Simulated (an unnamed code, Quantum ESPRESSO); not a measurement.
# InAs (F-43m): electron–phonon coupling with Quantum ESPRESSO

Wanted: phonons, linewidths and couplings of InAs (F-43m) from a second program.

Program: the unnamed code and Quantum ESPRESSO 7.5. Level of theory: DFT PBE, scalar-relativistic, plane waves, PAW, in the first sound run; inputs show where later runs differ. Results are calculated unless marked as measured.

### Step 1. Set-up

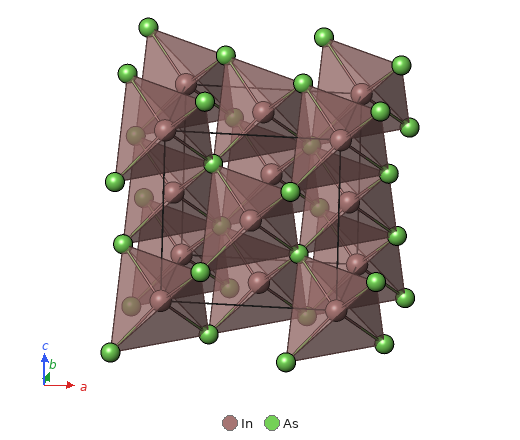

The cell as given, slightly off an axis (indium brown, arsenic green). This picture shows the conventional cell, with its axes. Some periodic images of atoms are drawn too.

### Step 2. Relaxing cell and atoms

The structure is brought to rest under this functional.

input.yaml reads:

```yaml
crystal:
  lattice:
    - [0.0, 3.018, 3.018]
    - [3.018, 0.0, 3.018]
    - [3.018, 3.018, 0.0]
  atoms:
    - { symbol: In, position: [0.0, 0.0, 0.0] }
    - { symbol: As, position: [0.25, 0.25, 0.25] }
kpoints:
  mp_grid: { grid: [8, 8, 8] }
hamiltonian:
  xc: pbe
scf:
  occupations: { method: gaussian, width: 0.1 }
output:
  forces: true
  stress: true
  eigenvalues: true
relax:
  adjacent_minimum: "off"
  f_tol: 0.005
  max_steps: 80
  cell: { stress_tol: 0.05 }
```

Run with:

```console
> dft run input.yaml --threads 4 --pin off --max-ram 8192MiB --backend cpu --events-out ev --progress --plain --runs-dir out
```

Numbers of over 12 decimals in the logs are rounded to 6 here.

The program printed:

```text
[the first part of the log is left out]
  E_hartree    = 1620.642308
  E_xc         = -293.863231
  E_vxc        = -177.697154  (∫ρ·V_xc dr)
  E_paw        = -5990.613274  (= ΣΔE_a)
  E_vpaw       = -72.153238  (= ΣTr[D̂ρ^β])
  E_aug_tail   = 0.000034  (compensation charges beyond the density's cutoff)
  E_ewald      = -2466.179723
  E_smearing   = -0.000328  (= −TS)
  E_closure    = -0.000000  (closes the sum)
  Σ components = -10454.466032   (vs F -10454.466032, Δ=0.00e0)
--- Forces (eV/Å), atoms counted from 1 ---
  atom   1  In     0.00000000    -0.00000000    -0.00000000
  atom   2  As    -0.00000000     0.00000000     0.00000000
  max |Σ_I F_I| component: 9.28e-17 eV/Å
--- Stress (GPa, compression-positive) ---
        0.002321       0.000000      -0.000000
       -0.000000       0.002321       0.000000
       -0.000000       0.000000       0.002321
  P = ⅓ Tr σ = 0.0023 GPa (0.023 kbar)
--- Band table (eV; the first three rows and the last of 29) ---
  k-point 0: bands = ["-27.9369", "-27.9369", "-27.9369", "-27.9309", "-27.9309", "-7.3002", "-7.3002", "-7.3002", "-7.2006", "-7.2006", "-4.4791", "6.4189", "6.9640", "6.9640", "6.9640", "10.8447", "10.8447", "10.8447"]
  k-point 1: bands = ["-27.9369", "-27.9369", "-27.9369", "-27.9309", "-27.9309", "-7.3149", "-7.2956", "-7.2956", "-7.2007", "-7.2007", "-4.3371", "5.0255", "6.7934", "6.7934", "7.8574", "10.9470", "11.1008", "11.1008"]
  k-point 2: bands = ["-27.9370", "-27.9368", "-27.9368", "-27.9309", "-27.9309", "-7.3488", "-7.2857", "-7.2857", "-7.1996", "-7.1996", "-3.9500", "3.3819", "6.4528", "6.4528", "8.0402", "11.5132", "11.5132", "11.9171"]
  k-point 28: bands = ["-27.9369", "-27.9369", "-27.9366", "-27.9309", "-27.9307", "-7.4234", "-7.2611", "-7.2414", "-7.2123", "-7.1938", "-2.7082", "1.5396", "4.2927", "4.3860", "10.8822", "11.2354", "11.7786", "13.0198"]
--- Relaxed structure (4 steps of the walk, 4 accepted, 1 SCFs on fresh bases) ---
  F+E_penalty+E_count = -10454.46603156 eV   max|allowed force component| = 5.537e-17 eV/Å   (the final SCF, on the basis selected at the relaxed cell)
  cell:  # Å, volume = 59.2027 Å³
    - [0, 3.093407, 3.093407]
    - [3.093407, 0, 3.093407]
    - [3.093407, 3.093407, 0]
  atoms:
    - { symbol: In, position: [0, 0, 0] }
    - { symbol: As, position: [0.25, 0.25, 0.25] }
```

Elapsed: 4 s, on 4 threads of Arm Neoverse V2, shared host; peak memory 0.38 GiB; 14 s of CPU time.

Relaxation path:

```
step  energy less that of the first step (eV)  largest force component (eV/Å)  pressure (GPa)  volume (Å³)
   1                                   0.0000                          0.0000            4.29        54.98
   2                                  -0.0477                          0.0000           -0.98        60.48
   3                                  -0.0518                          0.0000           -0.14        59.38
   4                                  -0.0519                          0.0000            0.01        59.20
   5                                  -0.0528                          0.0000            0.00        59.20
```

The log counts 1 steps on a newly chosen plane-wave basis, not all of them marked here; energy and pressure can jump at such steps.

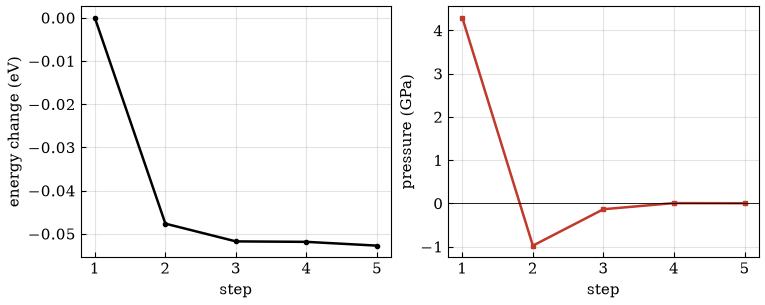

Energy and pressure along the relaxation.

| conventional cell, symmetrised | before | after | change |
| --- | --- | --- | --- |
| a (Å) | 6.036 | 6.187 | +2.5 % |
| b (Å) | 6.036 | 6.187 | +2.5 % |
| c (Å) | 6.036 | 6.187 | +2.5 % |
| volume (Å³/atom) | 27.49 | 29.60 | +7.7 % |

The relaxed structure:

```xyz
2
Lattice="0.0000 3.0934 3.0934 3.0934 0.0000 3.0934 3.0934 3.0934 0.0000" Properties=species:S:1:pos:R:3 pbc="T T T"
In    0.0000    0.0000    0.0000
As    1.5467    1.5467    1.5467
```

This step gave:

```
gap by band count : 8.88e-16 eV
pressure          : 0.002321 GPa
volume per atom   : 29.60 Å³
metallic on mesh  : yes
gap on the k-mesh : 0 eV
```

The largest force is now zero by symmetry and the largest stress component 0.0023 GPa.

### Step 3. Second program, ground state

ph.x needs a tightly converged ground state on the same k mesh; the cell is that of the step before.

This step: DFT PBE, scalar-relativistic, plane waves, GBRV ultrasoft pseudopotentials (Quantum ESPRESSO 7.5).

pw.in reads:

```
&CONTROL
  calculation = 'scf'
  prefix      = 'x'
  outdir      = './tmp'
  pseudo_dir  = './pseudo'
  tprnfor     = .true.
  tstress     = .true.
/
&SYSTEM
  ibrav       = 0
  nat         = 2
  ntyp        = 2
  ecutwfc     = 45.0
  ecutrho     = 360.0
  occupations = 'smearing'
  smearing    = 'mv'
  degauss     = 0.01469973
  nbnd        = 18
/
&ELECTRONS
  conv_thr    = 1.0d-11
  mixing_beta = 0.5
/
ATOMIC_SPECIES
 In    114.8180  In.upf
 As     74.9216  As.upf
CELL_PARAMETERS angstrom
     0.000000000    3.093407416    3.093407416
     3.093407416    0.000000000    3.093407416
     3.093407416    3.093407416    0.000000000
ATOMIC_POSITIONS crystal
 In     0.000000000   0.000000000   0.000000000
 As     0.250000000   0.250000000   0.250000000
K_POINTS automatic
 6 6 6 0 0 0
```

Run with:

```console
> OMP_NUM_THREADS=1 mpirun -n 4 pw.x -nk 4 -in pw.in > pw.x.log
```

The program printed:

```text
Program PWSCF v.7.5

     This program is part of the open-source Quantum ESPRESSO suite
     for quantum simulation of materials; please cite
         "P. Giannozzi et al., J. Phys.:Condens. Matter 21 395502 (2009);
         "P. Giannozzi et al., J. Phys.:Condens. Matter 29 465901 (2017);
         "P. Giannozzi et al., J. Chem. Phys. 152 154105 (2020);
     in publications or presentations arising from this work. More details at

     Message from routine setup:
     using ibrav=0 with symmetry is DISCOURAGED, use correct ibrav instead

     G-vector sticks info
     --------------------
     sticks:   dense  smooth     PW     G-vecs:    dense   smooth      PW
     Sum        1675     847    253                45863    16361    2733

     Using Slab Decomposition

     bravais-lattice index     =            0
     lattice parameter (alat)  =       8.2671  a.u.
     unit-cell volume          =     399.5195 (a.u.)^3
     number of atoms/cell      =            2
     number of atomic types    =            2
     number of electrons       =        18.00
     number of Kohn-Sham states=           18
     kinetic-energy cutoff     =      45.0000  Ry
     charge density cutoff     =     360.0000  Ry
     scf convergence threshold =      1.0E-11
     mixing beta               =       0.5000
     number of iterations used =            8  plain     mixing
     Exchange-correlation= SLA  PW   PBE  PBE
                           (   1   4   3   4   0   0   0)

     celldm(1)=   8.267058  celldm(2)=   0.000000  celldm(3)=   0.000000
     celldm(4)=   0.000000  celldm(5)=   0.000000  celldm(6)=   0.000000

     crystal axes: (cart. coord. in units of alat)
               a(1) = (   0.000000   0.707107   0.707107 )
               a(2) = (   0.707107   0.000000   0.707107 )
               a(3) = (   0.707107   0.707107   0.000000 )

     reciprocal axes: (cart. coord. in units 2 pi/alat)
               b(1) = ( -0.707107  0.707107  0.707107 )
               b(2) = (  0.707107 -0.707107  0.707107 )
               b(3) = (  0.707107  0.707107 -0.707107 )

     PseudoPot. # 1 for In read from file:
     ./pseudo/In.upf
     Pseudo is Ultrasoft + core correction, Zval = 13.0
     Using radial grid of  889 points,  6 beta functions with:
                l(1) =   0
                l(2) =   0
                l(3) =   1
                l(4) =   1
                l(5) =   2
                l(6) =   2
     Q(r) pseudized with  6 coefficients,  rinner =    1.400   1.400   1.400
                                                       1.400   1.400

     PseudoPot. # 2 for As read from file:
     ./pseudo/As.upf
     Pseudo is Ultrasoft + core correction, Zval =  5.0
     Using radial grid of  875 points,  6 beta functions with:
                l(1) =   0
                l(2) =   0
                l(3) =   1
                l(4) =   1
                l(5) =   2
                l(6) =   2
     Q(r) pseudized with  8 coefficients,  rinner =    1.300   1.300   1.300
                                                       1.300   1.300

     atomic species   valence    mass     pseudopotential
     In               13.00   114.81800     In( 1.00)
     As                5.00    74.92160     As( 1.00)

     24 Sym. Ops. (no inversion) found

   Cartesian axes

     site n.     atom                  positions (alat units)
         1        In     tau(   1) = (   0.0000000   0.0000000   0.0000000  )
         2        As     tau(   2) = (   0.3535534   0.3535534   0.3535534  )

     number of k points=    16  Marzari-Vanderbilt smearing, width (Ry)=  0.0147
                       cart. coord. in units 2pi/alat
        k(    1) = (   0.0000000   0.0000000   0.0000000), wk =   0.0092593
        k(    2) = (   0.1178511   0.1178511  -0.1178511), wk =   0.0740741
        k(    3) = (   0.2357023   0.2357023  -0.2357023), wk =   0.0740741
        k(    4) = (  -0.3535534  -0.3535534   0.3535534), wk =   0.0370370
        k(    5) = (   0.2357023   0.0000000  -0.0000000), wk =   0.0555556
        k(    6) = (   0.3535534   0.1178511  -0.1178511), wk =   0.2222222
        k(    7) = (  -0.2357023  -0.4714045   0.4714045), wk =   0.2222222
        k(    8) = (  -0.1178511  -0.3535534   0.3535534), wk =   0.2222222
        k(    9) = (   0.0000000  -0.2357023   0.2357023), wk =   0.1111111
        k(   10) = (   0.4714045   0.0000000  -0.0000000), wk =   0.0555556
        k(   11) = (  -0.1178511  -0.5892557   0.5892557), wk =   0.2222222
        k(   12) = (  -0.0000000  -0.4714045   0.4714045), wk =   0.1111111
        k(   13) = (  -0.7071068   0.0000000   0.0000000), wk =   0.0277778
        k(   14) = (  -0.2357023  -0.4714045   0.7071068), wk =   0.2222222
        k(   15) = (  -0.1178511  -0.3535534   0.5892557), wk =   0.2222222
        k(   16) = (  -0.7071068   0.2357023   0.0000000), wk =   0.1111111

     Dense  grid:    45863 G-vectors     FFT dimensions: (  50,  50,  50)

     Smooth grid:    16361 G-vectors     FFT dimensions: (  36,  36,  36)

     Initial potential from superposition of free atoms

     starting charge      16.4998, renormalised to      18.0000
     Starting wfcs are   13 randomized atomic wfcs +    5 random wfcs

     Self-consistent Calculation

     iteration #  1     ecut=    45.00 Ry     beta= 0.50
     Davidson diagonalization with overlap
     ethr =  1.00E-02,  avg # of iterations =  6.1

     total energy              =    -172.85912079 Ry
     estimated scf accuracy    <       2.55304480 Ry

     iteration #  2     ecut=    45.00 Ry     beta= 0.50
     Davidson diagonalization with overlap
     ethr =  1.00E-02,  avg # of iterations =  2.0

     total energy              =    -173.73686391 Ry
     estimated scf accuracy    <       0.26829422 Ry

     iteration #  3     ecut=    45.00 Ry     beta= 0.50
     Davidson diagonalization with overlap
     ethr =  1.49E-03,  avg # of iterations =  2.2

     total energy              =    -173.78473649 Ry
     estimated scf accuracy    <       0.00558880 Ry

     iteration #  4     ecut=    45.00 Ry     beta= 0.50
     Davidson diagonalization with overlap
     ethr =  3.10E-05,  avg # of iterations =  5.1

     total energy              =    -173.78524279 Ry
     estimated scf accuracy    <       0.00070785 Ry

     iteration #  5     ecut=    45.00 Ry     beta= 0.50
     Davidson diagonalization with overlap
     ethr =  3.93E-06,  avg # of iterations =  4.4

     total energy              =    -173.78528162 Ry
     estimated scf accuracy    <       0.00003157 Ry

     iteration #  6     ecut=    45.00 Ry     beta= 0.50
     Davidson diagonalization with overlap
     ethr =  1.75E-07,  avg # of iterations =  4.1

     total energy              =    -173.78529802 Ry
     estimated scf accuracy    <       0.00000269 Ry

     iteration #  7     ecut=    45.00 Ry     beta= 0.50
     Davidson diagonalization with overlap
     ethr =  1.50E-08,  avg # of iterations =  3.2

     total energy              =    -173.78529889 Ry
     estimated scf accuracy    <       0.00000004 Ry

     iteration #  8     ecut=    45.00 Ry     beta= 0.50
     Davidson diagonalization with overlap
     ethr =  1.95E-10,  avg # of iterations =  5.1

     total energy              =    -173.78529896 Ry
     estimated scf accuracy    <       0.00000002 Ry

     iteration #  9     ecut=    45.00 Ry     beta= 0.50
     Davidson diagonalization with overlap
     ethr =  1.31E-10,  avg # of iterations =  2.0

     total energy              =    -173.78529897 Ry
     estimated scf accuracy    <          1.5E-10 Ry

     iteration # 10     ecut=    45.00 Ry     beta= 0.50
     Davidson diagonalization with overlap
     ethr =  8.25E-13,  avg # of iterations =  5.2

     total energy              =    -173.78529897 Ry
     estimated scf accuracy    <          5.6E-11 Ry

     iteration # 11     ecut=    45.00 Ry     beta= 0.50
     Davidson diagonalization with overlap
     ethr =  3.09E-13,  avg # of iterations =  2.0

     End of self-consistent calculation

          k = 0.0000 0.0000 0.0000 (  2085 PWs)   bands (ev):

    -8.4368  -8.4368  -8.4368  -8.3379  -8.3379  -5.6120   5.2834   5.8413
     5.8413   5.8413   9.7025   9.7025   9.7025  13.1262  15.3898  15.3898
    16.1929  16.1929

          k = 0.1179 0.1179-0.1179 (  2022 PWs)   bands (ev):

    -8.4606  -8.4286  -8.4286  -8.3373  -8.3373  -5.3633   3.3330   5.5596
     5.5596   6.8751  10.0216  10.1134  10.1134  14.2226  14.3775  14.3775
    15.6997  18.2418

          k = 0.2357 0.2357-0.2357 (  2030 PWs)   bands (ev):

    -8.5065  -8.4161  -8.4161  -8.3341  -8.3341  -4.7511   1.3111   5.1233
     5.1233   6.7858  10.4857  10.4857  11.7337  13.8889  14.7984  14.7984
    18.0645  20.4019

          k =-0.3536-0.3536 0.3536 (  2036 PWs)   bands (ev):

    -8.5279  -8.4117  -8.4117  -8.3307  -8.3307  -4.3412   0.3966   4.9435
     4.9435   6.6414  10.4719  10.4719  12.5909  14.5302  16.3599  16.3599
    16.9903  17.9117

          k = 0.2357 0.0000-0.0000 (  2017 PWs)   bands (ev):

    -8.4764  -8.4206  -8.4206  -8.3433  -8.3329  -5.2807   3.2428   5.0954
     5.0954   7.7903   8.7423  10.8439  10.8439  12.9233  14.9606  15.6849
    17.0307  17.0309

          k = 0.3536 0.1179-0.1179 (  2030 PWs)   bands (ev):

    -8.5132  -8.4097  -8.4065  -8.3461  -8.3291  -4.7816   1.7401   4.4160
     4.6420   8.0618   9.1997  11.1775  11.5047  13.5602  15.7137  15.8229
    17.7283  19.2860

          k =-0.2357-0.4714 0.4714 (  2042 PWs)   bands (ev):

    -8.5360  -8.4062  -8.4009  -8.3402  -8.3290  -4.2451   0.5621   3.7848
     4.5675   7.8935  10.0157  11.3296  12.0787  14.5784  15.9886  16.4699
    17.1245  18.2114

          k =-0.1179-0.3536 0.3536 (  2028 PWs)   bands (ev):

    -8.5269  -8.4079  -8.4058  -8.3362  -8.3339  -4.3891   0.8498   3.6486
     4.9075   7.9297  10.3133  10.9543  11.8350  14.3410  15.0180  16.2959
    17.4367  19.5322

          k = 0.0000-0.2357 0.2357 (  2027 PWs)   bands (ev):

[...]
17.0437  18.3316

          k = 0.4714 0.0000-0.0000 (  2044 PWs)   bands (ev):

[...]
19.4514  19.4514

          k =-0.1179-0.5893 0.5893 (  2040 PWs)   bands (ev):

[...]
18.3945  18.7293

          k =-0.0000-0.4714 0.4714 (  2035 PWs)   bands (ev):

[...]
18.9288  19.7630

          k =-0.7071 0.0000 0.0000 (  2044 PWs)   bands (ev):

    -8.5770  -8.3729  -8.3729  -8.3659  -8.3191  -3.8696   0.2736   3.7303
     3.7303   7.4924   7.8784  14.5816  14.6388  14.6388  17.2063  17.4781
    17.8185  17.8185

          k =-0.2357-0.4714 0.7071 (  2036 PWs)   bands (ev):

    -8.5397  -8.4017  -8.3919  -8.3484  -8.3281  -4.2891   0.9382   3.3833
     4.2740   8.9051   9.2850  10.7406  12.8507  13.9733  16.1476  17.4161
    17.7710  18.6298

          k =-0.1179-0.3536 0.5893 (  2042 PWs)   bands (ev):

    -8.5494  -8.4014  -8.3854  -8.3454  -8.3307  -3.9782   0.4824   3.0214
     3.9598   8.9894   9.9631  11.1760  12.8599  13.5202  16.4175  17.2556
    17.7546  20.1994

          k =-0.7071 0.2357 0.0000 (  2044 PWs)   bands (ev):

    -8.5629  -8.3911  -8.3768  -8.3538  -8.3263  -3.8418   0.3633   3.2912
     3.3535   8.9300   9.1098  12.0446  12.6338  15.1238  17.1211  17.3983
    17.5139  20.3267

     the Fermi energy is     5.7659 ev

!    total energy              =    -173.78529897 Ry
     estimated scf accuracy    <          3.1E-12 Ry
     smearing contrib. (-TS)   =       0.00045512 Ry
     internal energy E=F+TS    =    -173.78575410 Ry

     The total energy is F=E-TS. E is the sum of the following terms:
     one-electron contribution =     -62.05699378 Ry
     hartree contribution      =      42.60664321 Ry
     xc contribution           =     -69.33992470 Ry
     ewald contribution        =     -84.99547882 Ry

     convergence has been achieved in  11 iterations

     Forces acting on atoms (cartesian axes, Ry/au):

     atom    1 type  1   force =    -0.00000000    0.00000000    0.00000000
     atom    2 type  2   force =     0.00000000   -0.00000000   -0.00000000

     Total force =     0.000000     Total SCF correction =     0.000000

     Computing stress (Cartesian axis) and pressure

          total   stress  (Ry/bohr**3)                   (kbar)     P=       -3.44
  -0.00002341  -0.00000000   0.00000000           -3.44       -0.00        0.00
   0.00000000  -0.00002341   0.00000000            0.00       -3.44        0.00
   0.00000000   0.00000000  -0.00002341            0.00        0.00       -3.44

     Writing all to output data dir ./tmp/x.save/ :
     XML data file, charge density, pseudopotentials, collected wavefunctions

   JOB DONE.
```

Numbers from this step:

```yaml
pressure: -0.3440 GPa
```

With these potentials, mesh and smearing the cell is at -0.34 GPa.

(Continued in part 2 of 4.)

[Logs are printed without paths, hosts, clocks, repeated set-up lines and the standing remarks that a program may print on its own settings, such as how far it seeks lower states.]

[Hosts, paths, dates, database ids (printed as entryN), source tags and the programs' standing remarks are cut or masked in the printed files.]
